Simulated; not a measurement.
Single-point calculation of ZnGaNO

ZnGaNO (Pmc2₁, 8 atoms in the cell), computed with DFT PBE, scalar-relativistic, plane waves, PAW, no spin polarisation.

The structure derives from a Materials Project entry. Figures and captions count atoms from 1; the log counts them from 0 in places.

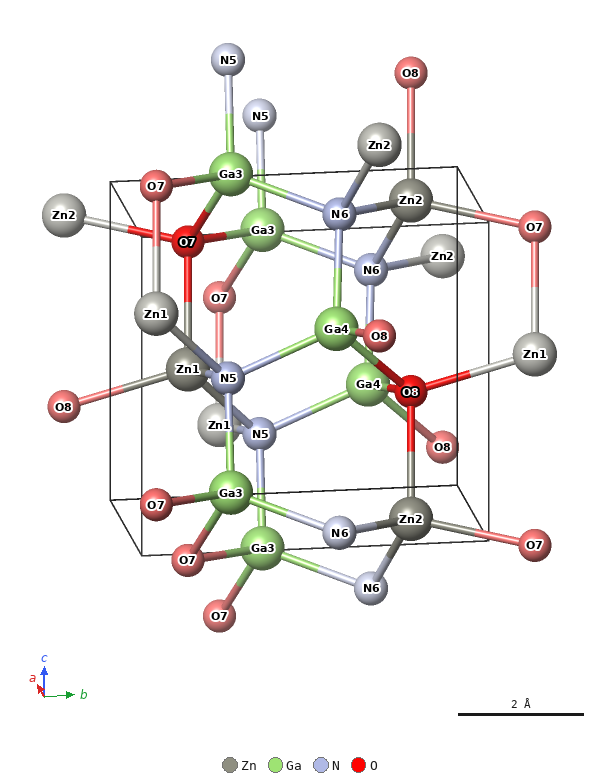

**Figure 1.** The structure (ball-and-stick view of the cell of the calculation, seen at an oblique angle; neighbours outside the cell are drawn fainter; atoms are numbered from 1 in the order of the input). Near neighbours in the crystal (not all of them lie inside the picture): Zn has 2 N at 1.98 Å and 2 O at 2.08 to 2.12 Å; Ga has 2 N at 1.91 Å and 2 O at 1.99 Å; N has 2 Ga at 1.91 Å and 2 Zn at 1.98 Å; O has 2 Ga at 1.99 Å and 2 Zn at 2.08 to 2.12 Å.

**Input**
```yaml
crystal:
  lattice:
    - [3.269982, 0.0, 0.0]
    - [0.0, 5.623739, 0.0]
    - [0.0, 0.0, 5.304664]
  atoms:
    - { symbol: Zn, position: [0.5, 0.17842, 0.489966] }
    - { symbol: Zn, position: [0.5, 0.82158, 0.989966] }
    - { symbol: Ga, position: [0.0, 0.347903, 0.007515] }
    - { symbol: Ga, position: [0.0, 0.652097, 0.507515] }
    - { symbol: "N", position: [0.0, 0.339409, 0.366548] }
    - { symbol: "N", position: [0.0, 0.660591, 0.866548] }
    - { symbol: O, position: [0.5, 0.178427, 0.889967] }
    - { symbol: O, position: [0.5, 0.821573, 0.389967] }
basis:
  ecutwfc: 420
kpoints:
  mp_grid: { grid: [6, 4, 4] }
hamiltonian:
  xc: pbe
scf:
  occupations: { method: gaussian, width: 0.1 }
output:
  forces: true
  stress: true
  eigenvalues: true
```

Hardware: 4 threads of an Arm (aarch64) CPU, shared host.

Command:
```bash
dft run input.yaml --threads 4 --pin off --max-ram 5120MiB --backend cpu --events-out ev --progress --plain --runs-dir out
```

**Output**
```
Engine: dft, aarch64-unknown-linux-gnu
Pseudopotentials: kind: paw
Pseudopotential: Zn, paw, valence charge 12, recommended cutoff 420 eV (normal), Zn.paw
Pseudopotential: Ga, paw, valence charge 13, recommended cutoff 420 eV (normal), Ga.paw
Pseudopotential: N, paw, valence charge 5, recommended cutoff 420 eV (normal), N.paw
Pseudopotential: O, paw, valence charge 6, recommended cutoff 420 eV (normal), O.paw
Functional definition: PBE
  parameter kappa = 0.804
  parameter beta = 0.06672455060314922
  exchange = pbe_x(kappa = kappa, mu = beta*pi^2/3)
  correlation = pbe_c(beta = beta)
Crystal: 8 atoms, lattice volume = 97.550 Å³
Basis set: ecut = 420 eV, 1913 PW (Γ), exchange–correlation on 48×80×72 points (8 copies of the dense FFT grid, shifted against one another)
Bands: 44, of which v1, the nominal top of the filled ones, is band 36 counted from 1 (35 counted from 0)
Symmetry: 4 space group operations
Space group: Pmc21 (ITA 26), of the structure as read, at distance tolerance 4.6e-5 Å
k-points: 36 of 96 (time reversal used)
Non-local potential: Zn, projectors of the file, l = 0: 2, l = 1: 2, l = 2: 3, l = 3: 1
Non-local potential: Ga, projectors of the file, l = 0: 2, l = 1: 2, l = 2: 3, l = 3: 1
Non-local potential: N, projectors of the file, l = 0: 2, l = 1: 2, l = 2: 1
Non-local potential: O, projectors of the file, l = 0: 2, l = 1: 2, l = 2: 1
PAW form: soft (Blöchl's): semilocal exchange-correlation on the pseudo side does not see the compensation charge
PAW one-centre angular grid: Zn, 590 points (default); XC on 64 Gauss nodes
PAW one-centre angular grid: Ga, 590 points (default); XC on 64 Gauss nodes
PAW one-centre angular grid: N, 110 points (default); XC on 64 Gauss nodes
PAW one-centre angular grid: O, 110 points (default); XC on 64 Gauss nodes
Initial density: superposition of atomic densities (neutral atoms: chi_scale 0, normalization atom), corrected by the library's trained network
Initial wavefunctions: pseudopotential atomic-orbital guess
Functional: x = pbe(κ = 0.804, μ = 0.2195149727645171), c = pbe(β = 0.06672455060314922)
SCF iter   1: F=—  HF=-16109.065135 eV  |F-HF|=—  |Δ(HF+E_count)|=         —  Δρ=1.74e-3  dr2=1.55e-3  ethr=1.77e-3  ⟨swp⟩=5.8  Hψ=5719  notcnv=0  defer=3
preconditioner: auto → Resta (q_TF=auto, 2.594 Å⁻¹)  ε∞=5.9  [insulator: Δε(μ)=0.339 eV  Ē_g=14.339 eV  σ=0.100 eV  W_gap=0.98  n_scr=34 (ndim 8)  ℏωp=31.9 eV  f_vac=0.026  D(μ)=0.02/eV (n_scr^D=0)  ε∞_Penn≈5.9]
SCF iter   2: F=—  HF=-16109.066969 eV  |F-HF|=—  |Δ(HF+E_count)|=   1.83e-3  Δρ=9.58e-4  dr2=5.06e-4  ethr=2.16e-6  ⟨swp⟩=2.1  Hψ=3144  notcnv=0  defer=5
SCF iter   3: F=—  HF=-16109.067209 eV  |F-HF|=—  |Δ(HF+E_count)|=   2.40e-4  Δρ=4.67e-4  dr2=1.80e-4  ethr=7.03e-7  ⟨swp⟩=2.0  Hψ=2677  notcnv=0
automatic band count: iteration 3 solves 43 bands in place of 44: the levels show a gap, and the empty bands left out lie too high to hold charge; the band table lists the bands solved (type scf.n_extra_bands for more)
SCF iter   4: F=—  HF=-16109.067161 eV  |F-HF|=—  |Δ(HF+E_count)|=   4.85e-5  Δρ=1.32e-4  dr2=1.96e-5  ethr=2.49e-7  ⟨swp⟩=2.7  Hψ=2636  notcnv=0
SCF iter   5: F=—  HF=-16109.067168 eV  |F-HF|=—  |Δ(HF+E_count)|=   7.59e-6  Δρ=7.07e-5  dr2=4.77e-6  ethr=2.72e-8  ⟨swp⟩=2.0  Hψ=2720  notcnv=0
SCF iter   6: F=—  HF=-16109.067169 eV  |F-HF|=—  |Δ(HF+E_count)|=   9.90e-7  Δρ=2.93e-5  dr2=8.12e-7  ethr=6.62e-9  ⟨swp⟩=2.0  Hψ=2720  notcnv=0
SCF iter   7: F=—  HF=-16109.067169 eV  |F-HF|=—  |Δ(HF+E_count)|=   3.65e-7  Δρ=1.22e-5  dr2=1.51e-7  ethr=1.13e-9  ⟨swp⟩=2.0  Hψ=2719  notcnv=0
SCF iter   8: F=-16109.067170 eV  HF=-16109.067170 eV  |F-HF|=2.56e-8  |Δ(HF+E_count)|=   1.61e-8  Δρ=4.98e-6  dr2=1.99e-8  ethr=1.39e-10  ⟨swp⟩=6.5  Hψ=6051  notcnv=0
SCF 1 converged in 8 iterations: F = -16109.067170 eV  dr2 = 1.99e-8
  greatest PAW one-centre occupation: 0.996 electrons in one spin orbital (limit 2), on the Ga atom at site 3 (counted from 0), in its partial waves of l = 2
```

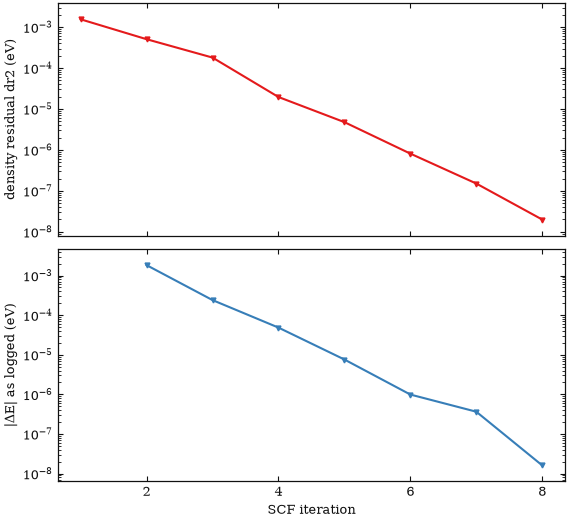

**Figure 2.** Convergence of the self-consistent field: density residual dr2 and size of the energy change against the SCF iteration. The residual falls at every step.

```
SCF converged after 8 iterations
Free energy (F): -16109.067170 eV
Harris-Foulkes:  -16109.067170 eV  (|F-HF|=2.56e-8)
Internal energy: -16109.067030 eV  (E = F + TS)
E sigma→0 (E₀):  -16109.067100 eV
Entropy (-TS):   -0.000139 eV (-0.017 meV/atom)
Fermi energy:    8.611828 eV
--- Per-component energies (eV) ---
  E_band       = 8.851741
  E_kinetic    = 1101.122342
  E_local      = -8082.165808  (includes V_loc(G=0)·N_el)
  E_nonlocal   = 2281.012793
  E_hartree    = 3508.190477
  E_xc         = -676.101887
  E_vxc        = -556.109211  (∫ρ·V_xc dr)
  E_paw        = -8219.234370  (= ΣΔE_a)
  E_vpaw       = -1751.393800  (= ΣTr[D̂ρ^β])
  E_aug_tail   = 0.004040  (compensation charges beyond the density's cutoff)
  E_ewald      = -6021.894617
  E_smearing   = -0.000139  (= −TS)
  E_closure    = -0.000000  (closes the sum)
  Σ components = -16109.067170   (vs F -16109.067170, Δ=0.00e0)
--- Forces (eV/Å), atoms counted from 1 ---
  atom   1  Zn    -0.00000000     0.00268060    -0.04147717
  atom   2  Zn     0.00000000    -0.00268060    -0.04147717
  atom   3  Ga     0.00000000    -0.03338113    -0.03765767
  atom   4  Ga     0.00000000     0.03338113    -0.03765767
  atom   5  N      0.00000000    -0.10761620     0.07867518
  atom   6  N     -0.00000000     0.10761620     0.07867518
  atom   7  O      0.00000000     0.00720077     0.00044273
  atom   8  O      0.00000000    -0.00720077     0.00044273
  max |Σ_I F_I| component: 3.39e-5 eV/Å
--- Stress (GPa, compression-positive) ---
       -0.671675       0.000000      -0.000000
        0.000000      -0.322996       0.000000
       -0.000000       0.000000      -0.112081
  P = ⅓ Tr σ = -0.3689 GPa (-3.689 kbar)
--- Band table (eV; the first three rows and the last of 36) ---
  k-point 0: bands = ["-10.3660", "-10.1097", "-6.7927", "-6.6507", "-5.5731", "-5.5681", "-5.5415", "-5.5165", "-5.4466", "-5.4060", "-5.3892", "-5.3425", "-4.5211", "-3.9474", "1.5357", "1.9412", "2.3425", "2.6099", "2.6164", "2.6560", "2.7851", "3.0407", "3.0871", "3.1618", "3.2100", "3.2350", "3.6245", "4.2849", "4.6095", "5.2531", "6.0691", "6.9928", "7.6213", "7.6481", "8.2924", "8.4031", "8.7608", "11.4816", "13.8341", "13.9584", "14.4409", "15.6490", "16.3188"]
  k-point 1: bands = ["-10.3203", "-10.1385", "-6.7456", "-6.6461", "-5.5731", "-5.5697", "-5.5542", "-5.5252", "-5.4287", "-5.3990", "-5.3819", "-5.3489", "-4.5227", "-4.1547", "1.6024", "1.8249", "2.3913", "2.4506", "2.6097", "2.6346", "2.7941", "2.7956", "3.1019", "3.1943", "3.3252", "3.3770", "3.7266", "4.7700", "4.9138", "5.2233", "6.2421", "6.4015", "7.1750", "7.6320", "8.2543", "8.3207", "9.9352", "11.1742", "13.5120", "13.5659", "15.0805", "15.6041", "16.4817"]
  k-point 2: bands = ["-10.2210", "-10.2210", "-6.6681", "-6.6681", "-5.5721", "-5.5721", "-5.5481", "-5.5481", "-5.4031", "-5.4031", "-5.3649", "-5.3649", "-4.4403", "-4.4403", "1.6671", "1.6671", "2.3438", "2.3438", "2.6083", "2.6083", "2.7667", "2.7667", "3.1374", "3.1374", "3.4038", "3.4038", "4.7924", "4.7924", "5.0605", "5.0605", "5.9560", "5.9560", "7.4880", "7.4880", "8.2265", "8.2265", "10.9375", "10.9375", "13.0603", "13.0603", "15.6766", "15.6766", "16.9289"]
  k-point 35: bands = ["-9.9891", "-9.9891", "-6.4753", "-6.4753", "-5.5087", "-5.5087", "-5.4451", "-5.4451", "-5.4037", "-5.4037", "-5.1990", "-5.1990", "-4.2111", "-4.2111", "1.1656", "1.1656", "2.1779", "2.1779", "2.6121", "2.6121", "3.0471", "3.0471", "3.1861", "3.1861", "3.3353", "3.3353", "3.5714", "3.5714", "5.6914", "5.6914", "5.8702", "5.8702", "6.4441", "6.4441", "6.6522", "6.6522", "12.1923", "12.1923", "13.3315", "13.3315", "15.3354", "15.3354", "16.1308"]
```

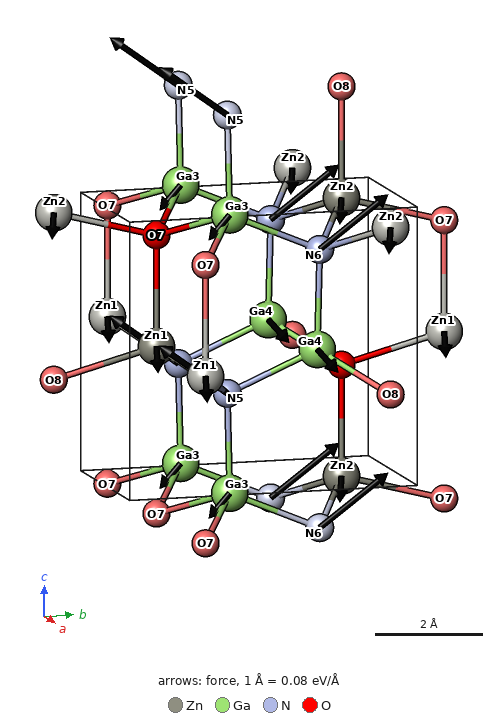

**Figure 3.** Forces on the atoms as black arrows (ball-and-stick view of the cell of the calculation, seen slightly off an axis; neighbours outside the cell are drawn fainter; atoms are numbered from 1 in the order of the input); the smallest are left out. The largest act on N5, N6 (0.13 eV/Å); Ga3, Ga4 (0.05 eV/Å); Zn1, Zn2 (0.04 eV/Å). The geometry is not a stationary point of this energy.

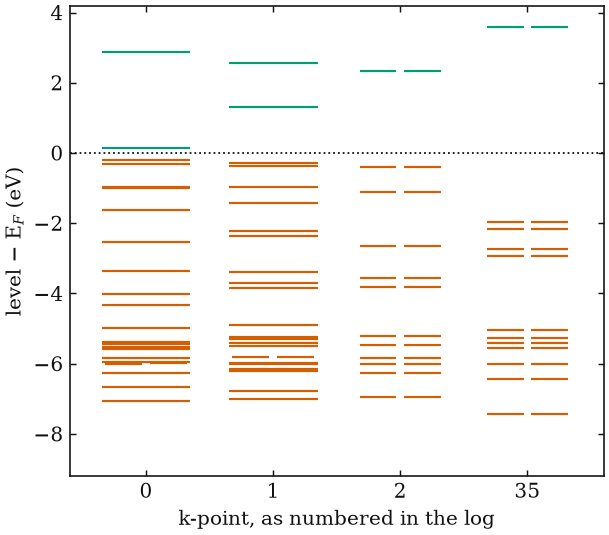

**Figure 4.** Kohn–Sham levels near the Fermi level (dotted) at the few k-points that the log prints; levels within 0.02 eV of each other stand side by side. Among these points the highest filled and lowest empty levels are 0.36 eV apart; the gap on the full mesh, 0.33 eV, has an edge at a point that isn't printed.

**Results in brief**

| quantity | value |
| --- | --- |
| outcome | converged |
| space group (tolerance 0.01 Å) | Pmc2₁ (26) |
| electrons treated | 72 |
| free energy | −16109.0672 eV |
| Fermi energy | 8.612 eV |
| gap on the k-point mesh | 0.33 eV |
| pressure | −0.37 GPa |
| largest force (length of the vector) | 0.133 eV/Å |
| wall time | 6.3 s (CPU time 24 s) |
| peak memory | 0.45 GiB |
